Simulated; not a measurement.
# V_O (site 1) (+1) in a 36-atom cell of SiO2 (P3_121)

Wanted: the geometry of V_O (site 1) at charge +1 in SiO2 (P3_121), and the states that it brings. We take a cell of 36 host atoms with 1 O taken out.

Main program and level: unnamed code; plane-wave PAW DFT, r2SCAN; relaxation and single points of a defect supercell at fixed charge in a uniform background.

**1. Starting point**

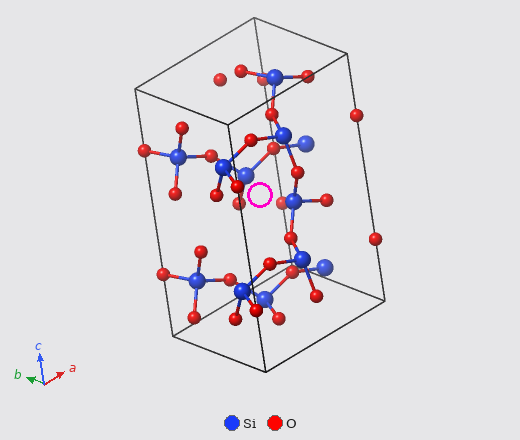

The starting structure, seen slightly off an axis (silicon blue, oxygen red). A ring marks the centre wherever it is empty. Bonds to atoms that aren't drawn are left out. Some periodic images of atoms are drawn too.

The cell holds 35 atoms: 12 Si and 23 O. Cell: a = 7.318 Å, b = 7.318 Å, c = 9.842 Å, α = 70.4°, β = 70.4°, γ = 71.2°. It derives from SiO2 (space group P3_121). Nearest the centre at fractional (0.464, 0.320, 0.474): Si4 at 1.61 Å, Si19 at 1.62 Å, O34 at 2.62 Å, O17 at 2.62 Å, O14 at 2.62 Å, O13 at 2.64 Å, O27 at 2.65 Å, O29 at 2.65 Å. The cell carries charge +1.

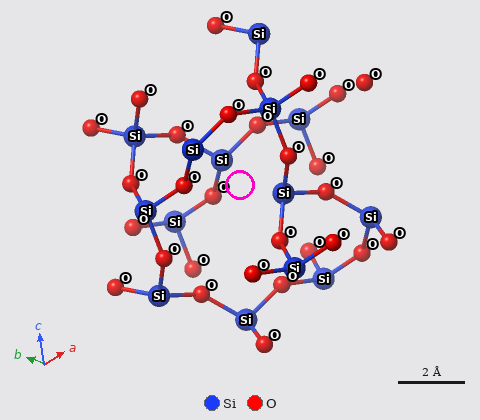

The atoms within 5 Å of the centre. A ring marks the centre wherever it is empty. Bonds to atoms that aren't drawn are left out.

As a file:

```xyz
35
Lattice="-2.4606 4.2618 5.4165 4.9211 0.0000 5.4165 4.9211 8.5236 0.0000" Properties=species:S:1:pos:R:3 pbc="T T T"
Si    1.3066    2.2631    0.0000
Si    1.3066    2.2631    5.4165
Si    3.7672    1.9987    3.6110
Si    1.3066    6.2605    3.6110
Si    4.7684    4.2618    7.2220
Si   -0.1527    4.2618    7.2220
O     2.7678    6.0228    9.6663
O     5.7029    3.6474    6.0552
O     0.7818    3.6474    6.0552
O     3.8320    3.1152    2.4442
O     3.8320    3.1152    7.8608
O     1.3715    1.1466    1.1668
O     3.8320    5.4084    6.5833
O     0.7818    4.8762    2.9723
O     0.7818    4.8762    8.3889
O     2.7678    2.5008    4.7778
O     0.3072    6.7626    4.7778
Si    3.7672    6.5249    0.0000
Si    3.7672    6.5249    5.4165
Si    6.2277    6.2605    3.6110
Si    3.7672   10.5223    3.6110
Si    7.2290    8.5236    7.2220
Si    2.3079    8.5236    7.2220
O     5.2283   10.2846    4.2497
O     5.2283   10.2846    9.6663
O     8.1635    7.9092    6.0552
O     3.2424    7.9092    6.0552
O     6.2926    7.3770    2.4442
O     6.2926    7.3770    7.8608
O     3.8320    5.4084    1.1668
O     6.2926    9.6702    6.5833
O     3.2424    9.1380    2.9723
O     3.2424    9.1380    8.3889
O     5.2283    6.7626    4.7778
O     2.7678   11.0244    4.7778
```

Known beforehand: the electronic dielectric constant, (2.49, 2.49, 2.52), and the static one, (4.64, 4.64, 4.86), computed on the host (DFPT, PBEsol, on the r2SCAN cell), and a cell off the functional's own equilibrium shifts the ionic part.

The cell's shortest repeat is 7.3 Å.

Spin is on, and the cell's moment is fixed at 1 μB.

**2. Geometry, r2SCAN**

Each atom starts 0.05 Å or so off its site in a random direction. Forces are taken at one point at (¼, ¼, ¼). The cell holds 1 electron fewer than the neutral one, with a uniform background that keeps it neutral on the whole. The electron count is odd, so at least one spin is unpaired; this run locks the moment at 1 μB.

Input file qp1_M1.relax/input.yaml:

```yaml
crystal:
  lattice:
    - [-2.46055103, 4.2617994, 5.41653476]
    - [4.92110207, 0.0, 5.41653476]
    - [2.46055103, 4.2617994, 0.0]
  atoms:
    - { symbol: Si, position: [0.0, 0.0, 0.53102872] }
    - { symbol: Si, position: [0.5, 0.5, 0.03102872] }
    - { symbol: Si, position: [0.06781898, 0.59884769, 0.40115231] }
    - { symbol: Si, position: [0.56781898, 0.09884769, 0.90115231] }
    - { symbol: Si, position: [0.43218102, 0.90115231, 0.56781898] }
    - { symbol: Si, position: [0.93218102, 0.40115231, 0.06781898] }
    - { symbol: O, position: [0.46437959, 0.32020465, 0.94883341] }
    - { symbol: O, position: [0.96437959, 0.82020465, 0.44883341] }
    - { symbol: O, position: [0.19347781, 0.92443976, 0.66234724] }
    - { symbol: O, position: [0.69347781, 0.42443976, 0.16234724] }
    - { symbol: O, position: [0.01901895, 0.43223195, 0.711943] }
    - { symbol: O, position: [0.51901895, 0.93223195, 0.211943] }
    - { symbol: O, position: [0.03562041, 0.17979535, 0.23341764] }
    - { symbol: O, position: [0.53562041, 0.67979535, 0.73341764] }
    - { symbol: O, position: [0.48098105, 0.06776805, 0.6631939] }
    - { symbol: O, position: [0.98098105, 0.56776805, 0.1631939] }
    - { symbol: O, position: [0.30652219, 0.57556024, 0.28026481] }
    - { symbol: O, position: [0.80652219, 0.07556024, 0.78026481] }
  supercell: [1, 1, 2]
  defects: [{ vacancy: 6 }]
total_charge: 1
basis:
  ecutwfc: 500
  xc_grid: 2
hamiltonian:
  xc: r2scan
  pseudopotentials: { kind: paw, paw: { folder: soft_1 } }
kpoints:
  mp_grid: { grid: [1, 1, 1], shift: [0.25, 0.25, 0.25] }
magnetization:
  spin_polarized: true
  initial_magnetization: 1
  spin_locking: { lock_magnetization: hard }
scf:
  occupations: { method: fixed }
  max_iter: 80
output:
  forces: true
  charged_corrections: { epsilon: [2.49, 2.49, 2.52], static_epsilon: [4.64, 4.64, 4.86] }
relax:
  f_tol: 0.02
  max_steps: 80
  random_displacement: { amplitude: 0.05, seed: 9659 }
checkpoint:
  write: "../qp1_M1.relax.run"
  compress: false
  write_wavefunctions: true
  write_every: 100000
```

On the command line:

```sh
> dft run input.yaml --threads 4 --pin off --max-ram 7536MiB --backend cpu --events-out ev --progress --plain --runs-dir out
```

Numbers of over 12 decimals in the logs are rounded to 6 here.

The program printed:

```text
[... repeated set-up lines and file paths are left out, and long positions are rounded to six places ...]
Warning: This run holds its total moment fixed (magnetization.spin_locking.lock_magnetization: hard) and mixes its density by anderson or broyden (scf.mixing.algorithm, typed or taken by auto). [...]
Engine: dft, aarch64-unknown-linux-gnu
Pseudopotentials: kind: paw
Pseudopotential: Si, paw, valence charge 4, recommended cutoff 500 eV (meta_gga), soft_1/Si.paw
Pseudopotential: O, paw, valence charge 6, recommended cutoff 500 eV (meta_gga), soft_1/O.paw
Functional definition: r2SCAN
  parameter k0 = 0.174
  parameter k1 = 0.065
  parameter a1 = 4.9479
  exchange = r2scan_x(k0 = k0, k1 = k1, a1 = a1)
  correlation = r2scan_c
Crystal: 35 atoms, lattice volume = 454.399 Å³
Basis set: ecut = 500 eV, 11545 PW (Γ), exchange–correlation on 108×108×144 points (8 copies of the dense FFT grid, shifted against one another)
Bands: 128, of which v1, the nominal top of the filled ones, is band 93 counted from 1 (92 counted from 0)
Symmetry: 1 space group operations
k-points: 1
Non-local potential: Si, projectors of the file, l = 0: 2, l = 1: 2, l = 2: 1
Non-local potential: O, projectors of the file, l = 0: 2, l = 1: 2, l = 2: 1
PAW form: soft (Blöchl's): semilocal exchange-correlation on the pseudo side does not see the compensation charge
PAW frozen core: Si, regenerated for the run's functional (the file was generated under x = pbe(κ = 0.804, μ = 0.219515), c = pbe(β = 0.066725))
PAW frozen core: O, regenerated for the run's functional (the file was generated under x = pbe(κ = 0.804, μ = 0.219515), c = pbe(β = 0.066725))
PAW one-centre angular grid: Si, 302 points (default); XC on 160 Gauss nodes
PAW one-centre angular grid: O, 302 points (default); XC on 160 Gauss nodes
Initial density: superposition of atomic densities (chi_scale 0.1, normalization cell, long waves kept (reshape's long-wave potential 0.18 eV rms))
Starting moments: Σ|m| = 1 μB on 35 of 35 sites
Initial wavefunctions: pseudopotential atomic-orbital guess
Functional: x = r2scan, c = r2scan; τ floored in thin density (d = 2e-4 eV/Å³)
SCF iter   1: F=—  HF=-20808.367519 eV  |F-HF|=—  |Δ(HF+E_count)|=         —  Δρ=7.01e-2 (↑6.76e-2 ↓7.01e-2)  dr2=8.00e1  dr2_τ=2.09e0  dr2_m=1.33e-1  M=1.000 μB ∫|m|=1.037 μB  β_m=1.20  ethr=3.10e-3  ⟨swp⟩=5.0  Hψ=872  notcnv=0  defer=66
preconditioner: auto → Resta (q_TF=auto, 2.349 Å⁻¹)  ε∞=2.6  [insulator: Δε(μ)=3.224 eV  Ē_g=18.892 eV  n_scr=102 (ndim 8)  ℏωp=23.7 eV  f_vac=0.004  ε∞_Penn≈2.6]
spin=Collinear: Resta preconditioning applied to the charge; magnetization (m = ρ↑ − ρ↓) channel mixes plain (no charge-response kernel on spin).
SCF iter   2: F=—  HF=-20792.050457 eV  |F-HF|=—  |Δ(HF+E_count)|=    1.63e1  Δρ=3.30e-2 (↑3.30e-2 ↓3.25e-2)  dr2=1.95e1  dr2_τ=2.24e-1  dr2_m=2.15e-3  M=1.000 μB ∫|m|=1.076 μB  β_m=1.20  ethr=3.10e-3  ⟨swp⟩=4.0  Hψ=477  notcnv=0  defer=66  κ⁻¹=1.0e0(r=1)
SCF iter   3: F=—  HF=-20790.280396 eV  |F-HF|=—  |Δ(HF+E_count)|=    1.77e0  Δρ=1.67e-2 (↑1.66e-2 ↓1.67e-2)  dr2=2.40e0  dr2_τ=4.62e-2  dr2_m=4.21e-3  M=1.000 μB ∫|m|=1.100 μB  β_m=1.20  ethr=3.10e-3  ⟨swp⟩=4.0  Hψ=430  notcnv=0  defer=64  κ⁻¹=4.6e-2(r=2)
SCF iter   4: F=—  HF=-20790.540120 eV  |F-HF|=—  |Δ(HF+E_count)|=   2.60e-1  Δρ=1.05e-2 (↑1.03e-2 ↓1.05e-2)  dr2=8.66e-1  dr2_τ=1.98e-2  dr2_m=1.65e-3  M=1.000 μB ∫|m|=1.090 μB  β_m=1.20  ethr=1.30e-3  ⟨swp⟩=2.5  Hψ=279  notcnv=0  defer=66  κ⁻¹=7.1e-3(r=3)
SCF iter   5: F=—  HF=-20790.683333 eV  |F-HF|=—  |Δ(HF+E_count)|=   1.43e-1  Δρ=1.44e-3 (↑1.44e-3 ↓1.39e-3)  dr2=2.80e-2  dr2_τ=5.69e-4  dr2_m=1.23e-3  M=1.000 μB ∫|m|=1.117 μB  β_m=1.20  ethr=4.68e-4  ⟨swp⟩=3.0  Hψ=296  notcnv=0  defer=67  κ⁻¹=6.3e-4(r=4)
SCF iter   6: F=—  HF=-20790.695911 eV  |F-HF|=—  |Δ(HF+E_count)|=   1.26e-2  Δρ=9.43e-4 (↑9.03e-4 ↓9.43e-4)  dr2=1.11e-2  dr2_τ=2.44e-4  dr2_m=3.43e-5  M=1.000 μB ∫|m|=1.091 μB  β_m=1.20  ethr=1.51e-5  ⟨swp⟩=2.5  Hψ=339  notcnv=0  defer=67  κ⁻¹=9.4e-5(r=5)
SCF iter   7: F=—  HF=-20790.701575 eV  |F-HF|=—  |Δ(HF+E_count)|=   5.66e-3  Δρ=4.07e-4 (↑4.07e-4 ↓4.02e-4)  dr2=2.03e-3  dr2_τ=4.59e-5  dr2_m=3.09e-5  M=1.000 μB ∫|m|=1.087 μB  β_m=1.20  ethr=5.99e-6  ⟨swp⟩=3.0  Hψ=339  notcnv=0  defer=67  κ⁻¹=2.2e-5(r=6)
SCF iter   8: F=—  HF=-20790.702753 eV  |F-HF|=—  |Δ(HF+E_count)|=   1.18e-3  Δρ=1.51e-4 (↑1.51e-4 ↓1.35e-4)  dr2=2.34e-4  dr2_τ=4.99e-6  dr2_m=5.28e-6  M=1.000 μB ∫|m|=1.089 μB  β_m=1.20  ethr=1.10e-6  ⟨swp⟩=2.0  Hψ=376  notcnv=0  defer=67  κ⁻¹=6.2e-6(r=7)
SCF iter   9: F=—  HF=-20790.702930 eV  |F-HF|=—  |Δ(HF+E_count)|=   1.78e-4  Δρ=7.85e-5 (↑7.85e-5 ↓7.68e-5)  dr2=7.42e-5  dr2_τ=1.27e-6  dr2_m=5.92e-7  M=1.000 μB ∫|m|=1.088 μB  β_m=1.20  ethr=1.26e-7  ⟨swp⟩=2.5  Hψ=354  notcnv=0  defer=67  κ⁻¹=6.9e-7(r=8)
SCF iter  10: F=—  HF=-20790.702990 eV  |F-HF|=—  |Δ(HF+E_count)|=   5.98e-5  Δρ=2.97e-5 (↑2.97e-5 ↓2.68e-5)  dr2=8.61e-6  dr2_τ=2.20e-7  dr2_m=2.76e-7  M=1.000 μB ∫|m|=1.087 μB  β_m=1.20  ethr=5.41e-9  ⟨swp⟩=3.0  Hψ=951  notcnv=0  κ⁻¹=5.9e-7(r=8)
SCF iter  11: F=-20790.702998 eV  HF=-20790.702996 eV  |F-HF|=1.90e-6  |Δ(HF+E_count)|=   5.65e-6  Δρ=1.30e-5 (↑1.24e-5 ↓1.30e-5)  dr2=1.67e-6  dr2_τ=5.27e-8  dr2_m=3.59e-8  M=1.000 μB ∫|m|=1.087 μB  ethr=4.65e-9  ⟨swp⟩=4.0  Hψ=724  notcnv=0
SCF 1 converged in 11 iterations: F = -20790.702998 eV  dr2 = 1.67e-6
  greatest PAW one-centre occupation: 0.873 electrons in one spin orbital (limit 2), on the O atom at site 34 (counted from 0), in its partial waves of l = 0
relax step   1: F+E_penalty+E_count = -20790.70299784 eV  Δ(F+E_penalty+E_count) = +0.000e0 eV  max|allowed force component| = 3.517e0 eV/Å  Δτ_max = 0.0000 Å  (11 SCF iters, dr2 threshold 1.00e-5 eV, accepted)
[... the SCF cycles and remarks between the steps are left out from here to the last step ...]
relax step   2: F+E_penalty+E_count = -20791.70641641 eV  Δ(F+E_penalty+E_count) = -1.003e0 eV  max|allowed force component| = 2.089e0 eV/Å  Δτ_max = 0.0546 Å  (7 SCF iters, dr2 threshold 1.00e-4 eV, accepted)
relax step   3: F+E_penalty+E_count = -20792.57119408 eV  Δ(F+E_penalty+E_count) = -8.648e-1 eV  max|allowed force component| = 4.009e-1 eV/Å  Δτ_max = 0.2000 Å  (8 SCF iters, dr2 threshold 1.00e-4 eV, accepted)
relax step   4: F+E_penalty+E_count = -20792.62377835 eV  Δ(F+E_penalty+E_count) = -5.258e-2 eV  max|allowed force component| = 1.669e-1 eV/Å  Δτ_max = 0.1327 Å  (8 SCF iters, dr2 threshold 1.00e-5 eV, accepted)
[...]
SCF iter   1: F=—  HF=-20792.654554 eV  |F-HF|=—  |Δ(HF+E_count)|=         —  Δρ=8.30e-7 (↑8.30e-7 ↓8.07e-7)  dr2=8.86e-9  dr2_τ=1.73e-10  dr2_m=2.65e-10  M=1.000 μB ∫|m|=1.068 μB  β_m=1.20  ethr=4.80e-12  ⟨swp⟩=1.0  Hψ=718  notcnv=0
SCF iter   2: F=-20792.654554 eV  HF=-20792.654554 eV  |F-HF|=5.94e-9  |Δ(HF+E_count)|=   4.44e-9  Δρ=5.74e-7 (↑5.74e-7 ↓5.66e-7)  dr2=5.11e-9  dr2_τ=7.04e-11  dr2_m=1.01e-11  M=1.000 μB ∫|m|=1.068 μB  ethr=4.79e-12  ⟨swp⟩=3.0  Hψ=459  notcnv=0
SCF 11 converged in 2 iterations: F = -20792.654554 eV  dr2 = 5.11e-9
NSCF: frozen V_eff on 1 k-points
the band table was solved once a step of the walk had ended and its energy, with any forces and stress, was formed, with the checks that follow a solve (1077 applications of the Hamiltonian). They found nothing against the state; [...]
SCF converged after 2 iterations
Stability not checked: this state was not tested for a lower state beside it, because the mixer in use, unlike msr1, does not test its closes by its own steps (another_mixer; see scf.mixing.algorithm and scf.lower_state_search)
Magnetization: 1.0000 μB (93.0000 up, 92.0000 down)
Absolute magnetization: 1.0724 μB (∫|ρ↑−ρ↓|, with the PAW one-centre terms)
Spin contamination: 0.0030 ħ² per cell (⟨S²⟩ above its minimum at these occupations)
Per-site moments (μB) at R_I (Å): [(0.00144383, 0.661481), (0.000104218, 0.664690), (4.487919518021044e-5, 0.663610), [... 32 left out ...]
Free energy (F): -20792.654554 eV
Harris-Foulkes:  -20792.654554 eV  (|F-HF|=5.94e-9)
Internal energy: -20792.654554 eV  (E = F + TS)
E sigma→0 (E₀):  -20792.654554 eV
Fermi energy:    2.543977 (↑ 2.543977, ↓ 1.954541) eV
--- Per-component energies (eV) ---
  E_band       = -967.923655
  E_kinetic    = 4509.509713
  E_local      = -11576.308320  (includes V_loc(G=0)·N_el)
  E_nonlocal   = 1440.968840
  E_hartree    = 4275.136859
  E_xc         = -2277.698436
  E_vxc        = -2992.359631  (∫ρ·V_xc dr)
  E_paw        = -10035.052526  (= ΣΔE_a)
  E_vpaw       = -1087.215680  (= ΣTr[D̂ρ^β])
  E_aug_tail   = 0.006439  (compensation charges beyond the density's cutoff)
  E_vtau       = 187.201650  (kinetic-family band-sum trace: ∫τ·v_τ [+ j·A + Jᵃ·Aᵃ] dr)
  E_ewald      = -7127.565280
  E_core_change = -1.651843  (= ΣΔE_core)
  E_smearing   = -0.000000  (= −TS)
  E_closure    = 0.000000  (closes the sum)
  E_deformation_potential = 11.633223  (in the stress; not in F)
  Σ components = -20792.654554   (vs F -20792.654554, Δ=0.00e0)
--- Forces (eV/Å), atoms counted from 1 ---
  atom   1  Si    -0.00071706     0.00057803    -0.00878077
  atom   2  Si     0.00438886     0.00317839    -0.00205767
  atom   3  Si     0.00261025     0.00324066     0.00148075
  atom   4  Si     0.00006683    -0.00376689     0.00531747
  atom   5  Si     0.00361168     0.00044830    -0.00405066
  atom   6  Si     0.01301965     0.00766803    -0.00465149
  atom   7  O      0.01008860     0.00351306     0.00926738
  atom   8  O     -0.00335839     0.00396585     0.00451201
  atom   9  O     -0.00023873    -0.00197735     0.00403985
  atom  10  O      0.00637531     0.00615292    -0.00329085
  atom  11  O      0.00440760     0.00542641    -0.00314848
  atom  12  O     -0.00090429    -0.00479195     0.00006634
  atom  13  O     -0.00404074     0.01636204    -0.01535068
  atom  14  O     -0.00354795    -0.00914959    -0.00276180
  atom  15  O     -0.00405950    -0.00420938    -0.00596791
  atom  16  O     -0.00263369    -0.00021119     0.00274866
  atom  17  O     -0.00370437     0.00180438    -0.00317095
  atom  18  Si    -0.00124123    -0.00155975    -0.00013424
  atom  19  Si    -0.00347560    -0.01645114     0.01438445
  atom  20  Si     0.00578414    -0.00269636    -0.00260640
  atom  21  Si     0.00043453     0.00029419    -0.00655819
  atom  22  Si     0.00024666    -0.00569480     0.00602690
  atom  23  Si    -0.00042895    -0.00648629     0.00048058
  atom  24  O     -0.00155042    -0.00426019     0.00260518
  atom  25  O      0.00272004     0.00212818     0.00144788
  atom  26  O      0.00089860     0.00082098    -0.00126493
  atom  27  O     -0.00333122     0.00371892     0.01094557
  atom  28  O     -0.01211069    -0.01714281     0.00832252
  atom  29  O      0.00384211     0.01160886    -0.00783338
  atom  30  O      0.00201902    -0.00486260     0.00011732
  atom  31  O     -0.00437399     0.00635425    -0.00403730
  atom  32  O     -0.00197606     0.00162531     0.00079752
  atom  33  O     -0.00304217     0.00231764    -0.00251297
  atom  34  O     -0.00415613     0.00312538     0.00344780
  atom  35  O     -0.00214299    -0.00224064     0.00065801
  max |Σ_I F_I| component: 1.51e-3 eV/Å
--- Charged-cell corrections in eV (Makov–Payne, q = +1.000 e, ε = [4.640, 4.640, 4.860]) ---
  F (periodic)     = -20792.654554  (uncorrected; the corrections below are reported, never added to it)
  E_corr1          = +0.556396  (monopole, q²α_M/2ε̄L, of the cell on which ε is isotropic)
  F Makov-Payne    = -20792.098157  (F + E_corr1; no measured alignment; for a localised charge, not one spread in a band: unchecked)
  no potential alignment in this run, which stands beside a crystal: run the host's input off dft write-host-input, and read the two finished runs by dft place-levels (neither reads a slab, a wire or a sheet, whose cell leaves a vacuum)
--- Band table (eV) ---
  k-point 0 ↑: bands = ["-18.4964", "-18.1733", "-18.0152", "-17.8576", [... 120 left out ...] "14.2558", "14.3518", "14.5915", "14.7127"]
  k-point 0 ↓: bands = ["-18.4424", "-18.1020", "-17.9868", "-17.8285", [... 120 left out ...] "14.3189", "14.4201", "14.6260", "14.7498"]
--- Relaxed structure (10 steps of the walk, 9 accepted, 0 SCFs on fresh bases) ---
  F+E_penalty+E_count = -20792.65455353 eV   max|allowed force component| = 1.711e-2 eV/Å
  atoms:
    - { symbol: Si, position: [0.007378, 0.005198, 0.259066] }
    - { symbol: Si, position: [0.506741, 0.510728, 0.022022] }
    - { symbol: Si, position: [0.071215, 0.605172, 0.197395] }
    - { symbol: Si, position: [0.583376, 0.091556, 0.452554] }
    - { symbol: Si, position: [0.434896, 0.901757, 0.285004] }
    - { symbol: Si, position: [0.935279, 0.408948, 0.033340] }
    - { symbol: O, position: [0.963224, 0.825666, 0.224099] }
    - { symbol: O, position: [0.198042, 0.925252, 0.328227] }
    - { symbol: O, position: [0.695462, 0.437354, 0.093292] }
    - { symbol: O, position: [0.013724, 0.436079, 0.350576] }
    - { symbol: O, position: [0.536110, 0.939954, 0.110327] }
    - { symbol: O, position: [0.041426, 0.186434, 0.113338] }
    - { symbol: O, position: [0.535013, 0.673053, 0.366620] }
    - { symbol: O, position: [0.479072, 0.060591, 0.346649] }
    - { symbol: O, position: [0.998374, 0.575009, 0.070953] }
    - { symbol: O, position: [0.310517, 0.580540, 0.148076] }
    - { symbol: O, position: [0.814643, 0.085571, 0.386557] }
    - { symbol: Si, position: [0.006772, -0.007064, 0.754962] }
    - { symbol: Si, position: [0.501482, 0.484690, 0.504728] }
    - { symbol: Si, position: [0.051076, 0.585589, 0.694027] }
    - { symbol: Si, position: [0.570543, 0.107307, 0.952739] }
    - { symbol: Si, position: [0.423302, 0.914207, 0.797931] }
    - { symbol: Si, position: [0.925625, 0.390016, 0.528372] }
    - { symbol: O, position: [0.483677, 0.329163, 0.976164] }
    - { symbol: O, position: [0.992797, 0.813111, 0.701307] }
    - { symbol: O, position: [0.192226, 0.919996, 0.828789] }
    - { symbol: O, position: [0.689102, 0.384053, 0.573738] }
    - { symbol: O, position: [0.002970, 0.434670, 0.855746] }
    - { symbol: O, position: [0.524239, 0.962162, 0.618199] }
    - { symbol: O, position: [0.046092, 0.176851, 0.608012] }
    - { symbol: O, position: [0.538355, 0.695022, 0.874559] }
    - { symbol: O, position: [0.447591, 0.085671, 0.852907] }
    - { symbol: O, position: [0.935438, 0.566809, 0.587435] }
    - { symbol: O, position: [0.291425, 0.512946, 0.620504] }
    - { symbol: O, position: [0.806011, 0.066540, 0.873640] }
```

The job ended after 1.9 min (4 threads of Arm Neoverse V1, shared host; peak memory 1.2 GiB; 7.3 min of CPU time).

[end of part 1 of 2]

[Logs are printed without paths, hosts, clocks, repeated set-up lines and the standing remarks that a program may print on its own settings, such as how far it seeks lower states.]

[Hosts, paths, dates, database ids (printed as entryN), source tags and the programs' standing remarks are cut or masked in the printed files.]

[A defect's name tells the site on which it was built; relaxed atoms can leave that site.]

[For some hosts the program warned that the k-mesh of the response run may be too coarse for force constants and the static dielectric constant; such warnings are not shown here.]
